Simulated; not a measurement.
## Ti_Sn in SnO2 (P4_2/mnm), charge 0

How does the lattice of SnO2 (P4_2/mnm) respond to Ti_Sn at charge 0, and which states lie at the filling edge? The model is a cell of 72 host atoms with 1 Sn taken out and 1 Ti put in.

Program: an electronic-structure code. Level of theory: plane-wave PAW DFT, r2SCAN; relaxation and single points of a defect supercell. Results are calculated unless marked as measured.

### Step 1. The structure

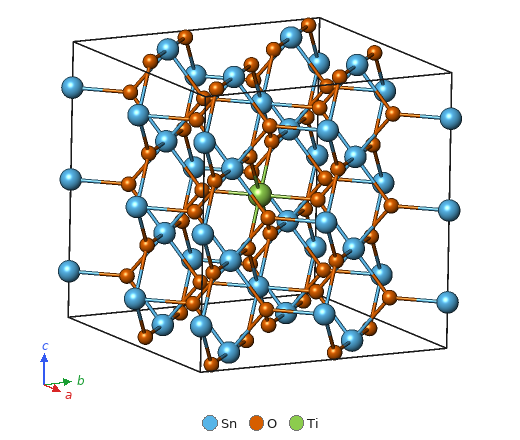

The starting structure, seen slightly off an axis (tin blue, oxygen orange, titanium green). Some periodic images of atoms are drawn too.

The cell holds 72 atoms: 23 Sn, 48 O and 1 Ti. Its edges and angles: a = 9.516 Å, b = 9.516 Å, c = 9.602 Å, α = 90.0°, β = 90.0°, γ = 90.0°. It derives from SnO2 (space group P4_2/mnm). Nearest the centre at fractional (0.500, 0.500, 0.667): Ti68 at 0.00 Å, O71 at 2.06 Å, O18 at 2.06 Å, O28 at 2.07 Å, O45 at 2.07 Å, O34 at 2.07 Å, O51 at 2.07 Å, Sn62 at 3.20 Å.

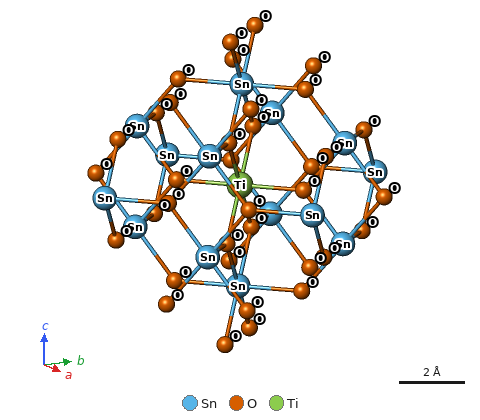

The atoms within 5 Å of the centre.

The host's dielectric constants go in as inputs: (4.60, 4.60, 4.91) for the electrons alone, (13.48, 13.48, 10.42) with the ions, from a response run on this crystal (DFPT, PBEsol) at that run's own cell.

The cell's shortest repeat is 9.5 Å.

### Step 2. Geometry, r2SCAN

Random displacements of about 0.05 Å break the site symmetry at the start, so that the relaxation can reach a distorted minimum if there is one. Forces are taken at one point at (¼, ¼, ¼).

q0.relax/input.yaml reads:

```yaml
crystal:
  lattice:
    - [9.51550307, 0.0, 0.0]
    - [0.0, 9.51550307, 0.0]
    - [0.0, 0.0, 9.60204439]
  atoms:
    - { symbol: Sn, position: [0.25, 0.25, 0.16666667] }
    - { symbol: Sn, position: [0.0, 0.0, 0.0] }
    - { symbol: O, position: [0.09702862, 0.40297138, 0.16666667] }
    - { symbol: O, position: [0.40297138, 0.09702862, 0.16666667] }
    - { symbol: O, position: [0.15297138, 0.15297138, 0.0] }
    - { symbol: O, position: [0.34702862, 0.34702862, 0.0] }
    - { symbol: Sn, position: [0.25, 0.25, 0.5] }
    - { symbol: Sn, position: [0.0, 0.0, 0.33333333] }
    - { symbol: O, position: [0.09702862, 0.40297138, 0.5] }
    - { symbol: O, position: [0.40297138, 0.09702862, 0.5] }
    - { symbol: O, position: [0.15297138, 0.15297138, 0.33333333] }
    - { symbol: O, position: [0.34702862, 0.34702862, 0.33333333] }
    - { symbol: Sn, position: [0.25, 0.25, 0.83333333] }
    - { symbol: Sn, position: [0.0, 0.0, 0.66666667] }
    - { symbol: O, position: [0.09702862, 0.40297138, 0.83333333] }
    - { symbol: O, position: [0.40297138, 0.09702862, 0.83333333] }
    - { symbol: O, position: [0.15297138, 0.15297138, 0.66666667] }
    - { symbol: O, position: [0.34702862, 0.34702862, 0.66666667] }
    - { symbol: Sn, position: [0.25, 0.75, 0.16666667] }
    - { symbol: Sn, position: [0.0, 0.5, 0.0] }
    - { symbol: O, position: [0.09702862, 0.90297138, 0.16666667] }
    - { symbol: O, position: [0.40297138, 0.59702862, 0.16666667] }
    - { symbol: O, position: [0.15297138, 0.65297138, 0.0] }
    - { symbol: O, position: [0.34702862, 0.84702862, 0.0] }
    - { symbol: Sn, position: [0.25, 0.75, 0.5] }
    - { symbol: Sn, position: [0.0, 0.5, 0.33333333] }
    - { symbol: O, position: [0.09702862, 0.90297138, 0.5] }
    - { symbol: O, position: [0.40297138, 0.59702862, 0.5] }
    - { symbol: O, position: [0.15297138, 0.65297138, 0.33333333] }
    - { symbol: O, position: [0.34702862, 0.84702862, 0.33333333] }
    - { symbol: Sn, position: [0.25, 0.75, 0.83333333] }
    - { symbol: Sn, position: [0.0, 0.5, 0.66666667] }
    - { symbol: O, position: [0.09702862, 0.90297138, 0.83333333] }
    - { symbol: O, position: [0.40297138, 0.59702862, 0.83333333] }
    - { symbol: O, position: [0.15297138, 0.65297138, 0.66666667] }
    - { symbol: O, position: [0.34702862, 0.84702862, 0.66666667] }
    - { symbol: Sn, position: [0.75, 0.25, 0.16666667] }
    - { symbol: Sn, position: [0.5, 0.0, 0.0] }
    - { symbol: O, position: [0.59702862, 0.40297138, 0.16666667] }
    - { symbol: O, position: [0.90297138, 0.09702862, 0.16666667] }
    - { symbol: O, position: [0.65297138, 0.15297138, 0.0] }
    - { symbol: O, position: [0.84702862, 0.34702862, 0.0] }
    - { symbol: Sn, position: [0.75, 0.25, 0.5] }
    - { symbol: Sn, position: [0.5, 0.0, 0.33333333] }
    - { symbol: O, position: [0.59702862, 0.40297138, 0.5] }
    - { symbol: O, position: [0.90297138, 0.09702862, 0.5] }
    - { symbol: O, position: [0.65297138, 0.15297138, 0.33333333] }
    - { symbol: O, position: [0.84702862, 0.34702862, 0.33333333] }
    - { symbol: Sn, position: [0.75, 0.25, 0.83333333] }
    - { symbol: Sn, position: [0.5, 0.0, 0.66666667] }
    - { symbol: O, position: [0.59702862, 0.40297138, 0.83333333] }
    - { symbol: O, position: [0.90297138, 0.09702862, 0.83333333] }
    - { symbol: O, position: [0.65297138, 0.15297138, 0.66666667] }
    - { symbol: O, position: [0.84702862, 0.34702862, 0.66666667] }
    - { symbol: Sn, position: [0.75, 0.75, 0.16666667] }
    - { symbol: Sn, position: [0.5, 0.5, 0.0] }
    - { symbol: O, position: [0.59702862, 0.90297138, 0.16666667] }
    - { symbol: O, position: [0.90297138, 0.59702862, 0.16666667] }
    - { symbol: O, position: [0.65297138, 0.65297138, 0.0] }
    - { symbol: O, position: [0.84702862, 0.84702862, 0.0] }
    - { symbol: Sn, position: [0.75, 0.75, 0.5] }
    - { symbol: Sn, position: [0.5, 0.5, 0.33333333] }
    - { symbol: O, position: [0.59702862, 0.90297138, 0.5] }
    - { symbol: O, position: [0.90297138, 0.59702862, 0.5] }
    - { symbol: O, position: [0.65297138, 0.65297138, 0.33333333] }
    - { symbol: O, position: [0.84702862, 0.84702862, 0.33333333] }
    - { symbol: Sn, position: [0.75, 0.75, 0.83333333] }
    - { symbol: Ti, position: [0.5, 0.5, 0.66666667] }
    - { symbol: O, position: [0.59702862, 0.90297138, 0.83333333] }
    - { symbol: O, position: [0.90297138, 0.59702862, 0.83333333] }
    - { symbol: O, position: [0.65297138, 0.65297138, 0.66666667] }
    - { symbol: O, position: [0.84702862, 0.84702862, 0.66666667] }
  host:
    repeats: [2, 2, 3]
    atoms:
      - { symbol: Sn, position: [0.5, 0.5, 0.5] }
      - { symbol: Sn, position: [0.0, 0.0, 0.0] }
      - { symbol: O, position: [0.19405723, 0.80594277, 0.5] }
      - { symbol: O, position: [0.80594277, 0.19405723, 0.5] }
      - { symbol: O, position: [0.30594277, 0.30594277, 0.0] }
      - { symbol: O, position: [0.69405723, 0.69405723, 0.0] }
basis:
  ecutwfc: 500
  xc_grid: 2
hamiltonian:
  xc: r2scan
  pseudopotentials: { kind: paw, paw: { folder: soft_1 } }
kpoints:
  mp_grid: { grid: [1, 1, 1], shift: [0.25, 0.25, 0.25] }
scf:
  occupations: { method: fixed }
  max_iter: 100
output:
  forces: true
  charged_corrections:
    epsilon: [4.6, 4.6, 4.91]
    static_epsilon: [13.48, 13.48, 10.42]
    defect_position: [0.5, 0.5, 0.666667]
relax:
  f_tol: 0.02
  max_steps: 80
  random_displacement: { amplitude: 0.05, seed: 6411 }
checkpoint:
  write: "../q0.relax.run"
  compress: false
  write_wavefunctions: true
  write_every: 100000
```

Run with:

```console
$ dft run input.yaml --threads 4 --pin off --max-ram 15073MiB --backend cpu --events-out ev --progress --plain --runs-dir out
```

Numbers of over 12 decimals in the logs are rounded to 6 here.

Output:

```text
[... repeated set-up lines and file paths are left out, and long positions are rounded to six places ...]
Engine: dft, aarch64-unknown-linux-gnu
Pseudopotentials: kind: paw
Pseudopotential: Sn, paw, valence charge 14, recommended cutoff 500 eV (meta_gga), soft_1/Sn.paw
Pseudopotential: O, paw, valence charge 6, recommended cutoff 500 eV (meta_gga), soft_1/O.paw
Pseudopotential: Ti, paw, valence charge 12, recommended cutoff 500 eV (meta_gga), soft_1/Ti.paw
Functional definition: r2SCAN
  parameter k0 = 0.174
  parameter k1 = 0.065
  parameter a1 = 4.9479
  exchange = r2scan_x(k0 = k0, k1 = k1, a1 = a1)
  correlation = r2scan_c
Crystal: 72 atoms, lattice volume = 869.415 Å³
Basis set: ecut = 500 eV, 22119 PW (Γ), exchange–correlation on 144×144×144 points (8 copies of the dense FFT grid, shifted against one another)
Bands: 383, of which v1, the nominal top of the filled ones, is band 311 counted from 1 (310 counted from 0)
Symmetry: 1 space group operations
k-points: 1
Non-local potential: Sn, projectors of the file, l = 0: 2, l = 1: 2, l = 2: 2, l = 3: 1
Non-local potential: O, projectors of the file, l = 0: 2, l = 1: 2, l = 2: 1
Non-local potential: Ti, projectors of the file, l = 0: 3, l = 1: 2, l = 2: 3, l = 3: 1
PAW form: soft (Blöchl's): semilocal exchange-correlation on the pseudo side does not see the compensation charge
PAW frozen core: Sn, regenerated for the run's functional (the file was generated under x = pbe(κ = 0.804, μ = 0.219515), c = pbe(β = 0.066725))
PAW frozen core: O, regenerated for the run's functional (the file was generated under x = pbe(κ = 0.804, μ = 0.219515), c = pbe(β = 0.066725))
PAW frozen core: Ti, regenerated for the run's functional (the file was generated under x = pbe(κ = 0.804, μ = 0.219515), c = pbe(β = 0.066725))
PAW one-centre angular grid: Sn, 590 points (default); XC on 160 Gauss nodes
PAW one-centre angular grid: O, 302 points (default); XC on 160 Gauss nodes
PAW one-centre angular grid: Ti, 590 points (default); XC on 160 Gauss nodes
Initial density: superposition of atomic densities (chi_scale 0.1, normalization cell, long waves kept (reshape's long-wave potential 0.05 eV rms))
Initial wavefunctions: pseudopotential atomic-orbital guess
Functional: x = r2scan, c = r2scan; τ floored in thin density (d = 2e-4 eV/Å³)
SCF iter   1: F=—  HF=-168701.435024 eV  |F-HF|=—  |Δ(HF+E_count)|=         —  Δρ=8.27e-2  dr2=4.83e1  dr2_τ=6.19e0  ethr=3.10e-3  ⟨swp⟩=4.0  Hψ=1216  notcnv=0  defer=69
preconditioner: auto → Resta (q_TF=auto, 2.580 Å⁻¹)  ε∞=3.3  [insulator: Δε(μ)=2.702 eV  Ē_g=20.490 eV  n_scr=250 (ndim 8)  ℏωp=31.2 eV  f_vac=0.000  ε∞_Penn≈3.3]
SCF iter   2: F=—  HF=-168697.061718 eV  |F-HF|=—  |Δ(HF+E_count)|=    4.37e0  Δρ=4.11e-2  dr2=8.49e0  dr2_τ=8.65e-1  ethr=3.10e-3  ⟨swp⟩=2.0  Hψ=610  notcnv=0  defer=68
SCF iter   3: F=—  HF=-168698.814567 eV  |F-HF|=—  |Δ(HF+E_count)|=    1.75e0  Δρ=1.87e-2  dr2=3.06e0  dr2_τ=2.21e-1  ethr=1.37e-3  ⟨swp⟩=3.0  Hψ=632  notcnv=0  defer=70
SCF iter   4: F=—  HF=-168698.659060 eV  |F-HF|=—  |Δ(HF+E_count)|=   1.56e-1  Δρ=7.75e-3  dr2=5.00e-1  dr2_τ=5.51e-2  ethr=4.92e-4  ⟨swp⟩=4.0  Hψ=635  notcnv=0  defer=69
SCF iter   5: F=—  HF=-168698.644864 eV  |F-HF|=—  |Δ(HF+E_count)|=   1.42e-2  Δρ=2.05e-3  dr2=2.35e-2  dr2_τ=3.46e-3  ethr=8.04e-5  ⟨swp⟩=3.0  Hψ=732  notcnv=0  defer=70
SCF iter   6: F=—  HF=-168698.653211 eV  |F-HF|=—  |Δ(HF+E_count)|=   8.35e-3  Δρ=6.75e-4  dr2=2.70e-3  dr2_τ=3.16e-4  ethr=3.78e-6  ⟨swp⟩=3.0  Hψ=629  notcnv=0  defer=70
SCF iter   7: F=—  HF=-168698.655417 eV  |F-HF|=—  |Δ(HF+E_count)|=   2.21e-3  Δρ=3.05e-4  dr2=6.44e-4  dr2_τ=7.39e-5  ethr=4.34e-7  ⟨swp⟩=2.0  Hψ=504  notcnv=0  defer=70
SCF iter   8: F=—  HF=-168698.655368 eV  |F-HF|=—  |Δ(HF+E_count)|=   4.95e-5  Δρ=7.36e-5  dr2=4.21e-5  dr2_τ=4.42e-6  ethr=1.04e-7  ⟨swp⟩=2.0  Hψ=627  notcnv=0  defer=70
SCF iter   9: F=-168698.655368 eV  HF=-168698.655369 eV  |F-HF|=9.67e-7  |Δ(HF+E_count)|=   1.25e-6  Δρ=2.11e-5  dr2=3.03e-6  dr2_τ=4.00e-7  ethr=1.61e-9  ⟨swp⟩=4.0  Hψ=1153  notcnv=0
SCF 1 converged in 9 iterations: F = -168698.655368 eV  dr2 = 3.03e-6
  greatest PAW one-centre occupation: 1.000 electrons in one spin orbital (limit 2), on the Ti atom at site 67 (counted from 0), in its partial waves of l = 0
relax step   1: F+E_penalty+E_count = -168698.65536783 eV  Δ(F+E_penalty+E_count) = +0.000e0 eV  max|allowed force component| = 1.661e0 eV/Å  Δτ_max = 0.0000 Å  (9 SCF iters, dr2 threshold 1.00e-5 eV, accepted)
[... the SCF cycles and remarks between the steps are left out from here to the last step ...]
relax step   2: F+E_penalty+E_count = -168700.20017237 eV  Δ(F+E_penalty+E_count) = -1.545e0 eV  max|allowed force component| = 7.980e-1 eV/Å  Δτ_max = 0.1140 Å  (7 SCF iters, dr2 threshold 1.00e-4 eV, accepted)
relax step   3: F+E_penalty+E_count = -168700.47700138 eV  Δ(F+E_penalty+E_count) = -2.768e-1 eV  max|allowed force component| = 1.359e-1 eV/Å  Δτ_max = 0.0496 Å  (6 SCF iters, dr2 threshold 3.98e-5 eV, accepted)
relax step   4: F+E_penalty+E_count = -168700.48284248 eV  Δ(F+E_penalty+E_count) = -5.841e-3 eV  max|allowed force component| = 1.127e-2 eV/Å  Δτ_max = 0.0090 Å  (6 SCF iters, dr2 threshold 1.15e-6 eV, accepted)
iter 1 solved again at ethr=1.25e-10 eV; its pass at ethr=3.10e-3 eV (dr2=7.77e-7 eV) is discarded
SCF iter   1: F=—  HF=-168700.482842 eV  |F-HF|=—  |Δ(HF+E_count)|=         —  Δρ=8.55e-6  dr2=7.78e-7  dr2_τ=8.49e-8  ethr=1.25e-10  ⟨swp⟩=1.0  Hψ=957  notcnv=0  defer=68
SCF iter   2: F=—  HF=-168700.482843 eV  |F-HF|=—  |Δ(HF+E_count)|=   1.27e-7  Δρ=5.32e-6  dr2=2.87e-7  dr2_τ=1.33e-8  ethr=1.25e-10  ⟨swp⟩=3.0  Hψ=674  notcnv=0  defer=68
SCF iter   3: F=—  HF=-168700.482843 eV  |F-HF|=—  |Δ(HF+E_count)|=   1.75e-7  Δρ=4.40e-6  dr2=1.82e-7  dr2_τ=1.58e-8  ethr=4.61e-11  ⟨swp⟩=2.0  Hψ=626  notcnv=0  defer=68
SCF iter   4: F=-168700.482843 eV  HF=-168700.482843 eV  |F-HF|=2.74e-9  |Δ(HF+E_count)|=   1.75e-8  Δρ=9.23e-7  dr2=6.54e-9  dr2_τ=6.78e-10  ethr=1.61e-11  ⟨swp⟩=2.0  Hψ=1146  notcnv=0
SCF 5 converged in 4 iterations: F = -168700.482843 eV  dr2 = 6.54e-9
relax step   5: F+E_penalty+E_count = -168700.48284268 eV  Δ(F+E_penalty+E_count) = -1.992e-7 eV  max|allowed force component| = 1.158e-2 eV/Å  Δτ_max = 0.0000 Å  (4 SCF iters, accepted)
NSCF: frozen V_eff on 1 k-points
the band table was solved once a step of the walk had ended and its energy, with any forces and stress, was formed, with the checks that follow a solve (1678 applications of the Hamiltonian). They found nothing against the state; [...]
iter 1 solved again at ethr=1.03e-12 eV; its pass at ethr=3.10e-3 eV (dr2=6.38e-9 eV) is discarded
SCF iter   1: F=—  HF=-168700.482843 eV  |F-HF|=—  |Δ(HF+E_count)|=         —  Δρ=9.22e-7  dr2=6.52e-9  dr2_τ=6.77e-10  ethr=1.03e-12  ⟨swp⟩=2.0  Hψ=1371  notcnv=0
SCF iter   2: F=-168700.482843 eV  HF=-168700.482843 eV  |F-HF|=2.04e-10  |Δ(HF+E_count)|=    0.00e0  Δρ=4.26e-7  dr2=1.65e-9  dr2_τ=1.92e-10  ethr=1.03e-12  ⟨swp⟩=3.0  Hψ=887  notcnv=0
SCF 6 converged in 2 iterations: F = -168700.482843 eV  dr2 = 1.65e-9
NSCF: frozen V_eff on 1 k-points
the band table was solved once a step of the walk had ended and its energy, with any forces and stress, was formed, with the checks that follow a solve (1203 applications of the Hamiltonian). They found nothing against the state; [...]
SCF converged after 2 iterations
Free energy (F): -168700.482843 eV
Harris-Foulkes:  -168700.482843 eV  (|F-HF|=2.04e-10)
Internal energy: -168700.482843 eV  (E = F + TS)
E sigma→0 (E₀):  -168700.482843 eV
Fermi energy:    8.688465 eV
--- Per-component energies (eV) ---
  E_band       = -2127.071790
  E_kinetic    = 12352.476919
  E_local      = -38364.618773  (includes V_loc(G=0)·N_el)
  E_nonlocal   = 5882.304604
  E_hartree    = 17364.904008
  E_xc         = -6150.999349
  E_vxc        = -6985.949851  (∫ρ·V_xc dr)
  E_paw        = -110167.346167  (= ΣΔE_a)
  E_vpaw       = -10179.868250  (= ΣTr[D̂ρ^β])
  E_aug_tail   = 0.014611  (compensation charges beyond the density's cutoff)
  E_vtau       = 438.761268  (kinetic-family band-sum trace: ∫τ·v_τ [+ j·A + Jᵃ·Aᵃ] dr)
  E_ewald      = -49632.344452
  E_core_change = 15.125757  (= ΣΔE_core)
  E_smearing   = -0.000000  (= −TS)
  E_closure    = 0.000000  (closes the sum)
  Σ components = -168700.482843   (vs F -168700.482843, Δ=0.00e0)
--- Forces (eV/Å), atoms counted from 1 ---
  atom   1  Sn    -0.00183984    -0.01155786    -0.00365780
  atom   2  Sn    -0.00099781     0.00069089    -0.00071569
  [... 15 atoms left out ...]
  atom  18  O      0.00259822     0.00078755     0.00195105
  [... 9 atoms left out ...]
  atom  28  O      0.00349325     0.00557070     0.00251002
  [... 5 atoms left out ...]
  atom  34  O     -0.00276981    -0.00108628    -0.00162784
  [... 10 atoms left out ...]
  atom  45  O      0.00091638     0.00442903     0.00251674
  [... 5 atoms left out ...]
  atom  51  O     -0.00116140    -0.00593540     0.00152166
  [... 1 atom left out ...]
  atom  53  O      0.00192524     0.00337919     0.00083106
  [... 2 atoms left out ...]
  atom  56  Sn     0.00265560     0.00148409     0.00332986
  [... 5 atoms left out ...]
  atom  62  Sn    -0.00050445    -0.00524185    -0.00607562
  [... 5 atoms left out ...]
  atom  68  Ti     0.00073715    -0.00067415    -0.00041191
  [... 2 atoms left out ...]
  atom  71  O     -0.00152345    -0.00121473    -0.00233260
  [... 1 atom left out ...]
  max |Σ_I F_I| component: 5.12e-4 eV/Å
--- Band table (eV) ---
  k-point 0: bands = ["-50.2641", "-25.4683", "-25.4238", "-25.3347", [... 375 left out ...] "20.5328", "20.5506", "20.7106", "20.7662"]
--- Relaxed structure (5 steps of the walk, 5 accepted, 0 SCFs on fresh bases) ---
  F+E_penalty+E_count = -168700.48284268 eV   max|allowed force component| = 1.158e-2 eV/Å
  atoms:
    - { symbol: Sn, position: [0.250426, 0.250215, 0.166912] }
    - { symbol: Sn, position: [0.000551, 0.000297, -0.000296] }
    [... 15 atoms left out ...]
    - { symbol: O, position: [0.351798, 0.351606, 0.666842] }
    [... 9 atoms left out ...]
    - { symbol: O, position: [0.405948, 0.594923, 0.508162] }
    [... 5 atoms left out ...]
    - { symbol: O, position: [0.405841, 0.594806, 0.825517] }
    [... 10 atoms left out ...]
    - { symbol: O, position: [0.595233, 0.405720, 0.508158] }
    [... 5 atoms left out ...]
    - { symbol: O, position: [0.595090, 0.405647, 0.825478] }
    [... 1 atom left out ...]
    - { symbol: O, position: [0.654640, 0.151517, 0.666806] }
    [... 2 atoms left out ...]
    - { symbol: Sn, position: [0.500519, 0.500295, -0.002156] }
    [... 5 atoms left out ...]
    - { symbol: Sn, position: [0.500562, 0.500329, 0.335861] }
    [... 5 atoms left out ...]
    - { symbol: Ti, position: [0.500551, 0.500297, 0.666840] }
    [... 2 atoms left out ...]
    - { symbol: O, position: [0.649245, 0.649001, 0.666851] }
    [... 1 atom left out ...]
```

Run time: 2.3 min. Hardware: 4 threads of Arm Neoverse V2, shared host; peak memory 2.8 GiB.

Relaxation path:

| step | energy less that of the first step (eV) | largest force component (eV/Å) |
| --- | --- | --- |
| 1 | 0.0000 | 1.6614 |
| 2 | -1.5448 | 0.7980 |
| 3 | -1.8216 | 0.1359 |
| 4 | -1.8275 | 0.0113 |
| 5 | -1.8275 | 0.0116 |

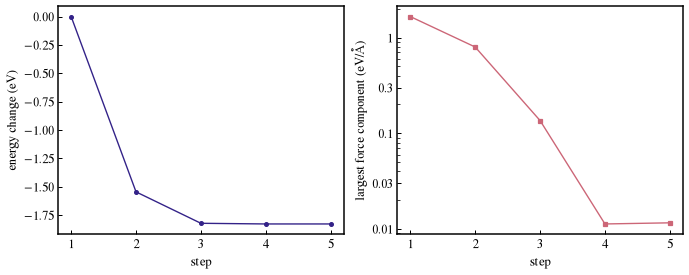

Energy and largest force along the relaxation.

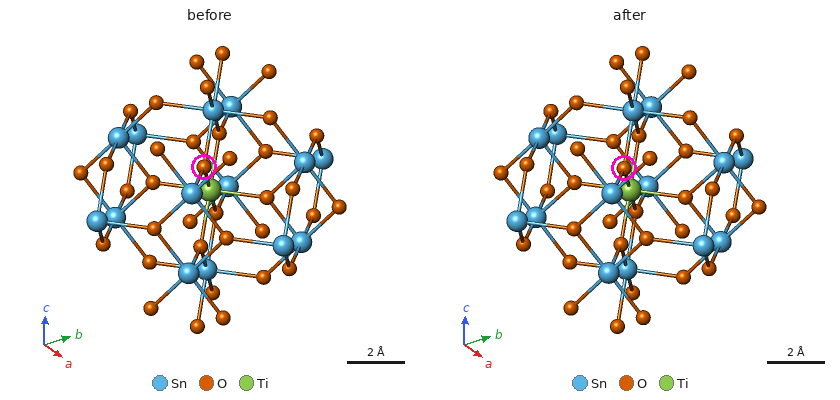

Before and after: the atoms that start within 5 Å of the centre. O51, which moves most, is ringed if it is among them.

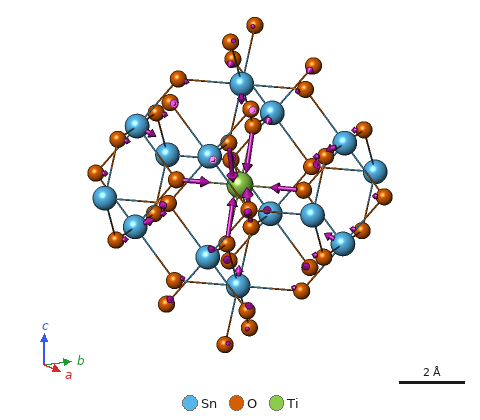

Displacements in the relaxation from the typed sites near the centre, exaggerated, the mean shift taken out; the longest in the cell stands for 0.08 Å.

The atoms that moved most (Å, from the sites as typed, ahead of the random displacement, the mean shift of all atoms taken out):

| atom | dx | dy | dz | length |
| --- | --- | --- | --- | --- |
| O51 | -0.024 | 0.023 | -0.077 | 0.084 |
| O34 | 0.022 | -0.024 | -0.077 | 0.083 |
| O28 | 0.023 | -0.023 | 0.077 | 0.083 |
| O45 | -0.022 | 0.023 | 0.077 | 0.083 |
| O71 | -0.041 | -0.040 | 0.000 | 0.057 |
| O18 | 0.040 | 0.041 | 0.000 | 0.057 |
| Sn7 | 0.016 | 0.016 | 0.011 | 0.025 |
| Sn13 | 0.016 | 0.016 | -0.010 | 0.024 |

The largest force component ends at 0.0116 eV/Å, within the tolerance of 0.02 eV/Å. The energy fell by 1.83 eV, counted from the randomly displaced start.

Neighbours of Ti68 at the end:

| atom | distance (Å) |
| --- | --- |
| O51 | 1.985 |
| O34 | 1.986 |
| O28 | 1.986 |
| O45 | 1.986 |
| O71 | 2.001 |
| O18 | 2.001 |
| Sn62 | 3.178 |
| Sn56 | 3.178 |

(Part 1 of 2 ends here.)

[Logs are printed without paths, hosts, clocks, repeated set-up lines and the standing remarks that a program may print on its own settings, such as how far it seeks lower states.]

[Hosts, paths, dates, database ids (printed as entryN), source tags and the programs' standing remarks are cut or masked in the printed files.]

[A defect's name tells the site on which it was built; relaxed atoms can leave that site.]

[For some hosts the program warned that the k-mesh of the response run may be too coarse for force constants and the static dielectric constant; such warnings are not shown here.]
